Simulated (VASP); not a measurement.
# The band structure of PbSe

Clausthalite (PbSe) in the cubic space group Fm3̄m, with a = 6.121 Å. These bands were taken from a TB-mBJ calculation with spin–orbit coupling by VASP (5 × 5 × 5 k-points). Zero is the top of the valence band.

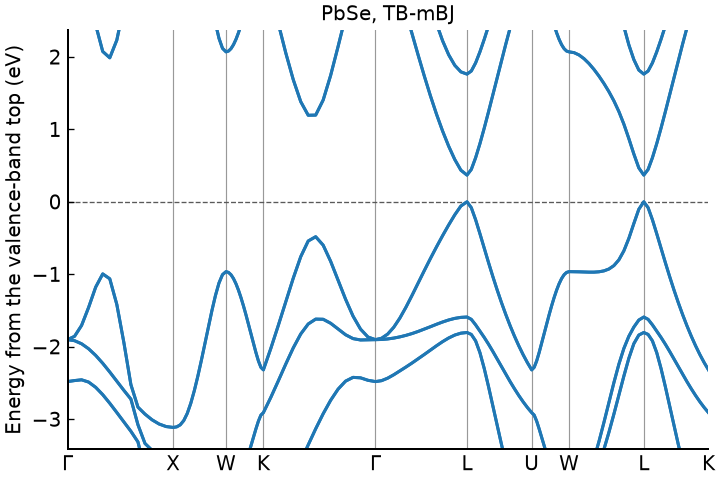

**Where on the path is the highest filled state?** At L.

**Where does the lowest empty state lie?** At L.

**Is the gap on this path direct, and how large is it?** Direct, 0.37 eV.

Run time: 2 min on 4 MPI ranks of Intel Xeon 6975P-C (Granite Rapids), shared host (VASP, SCF and bands, TB-mBJ, spin-orbit, PbSe, 2 atoms, k-mesh 5×5×5, cutoff 400 eV).
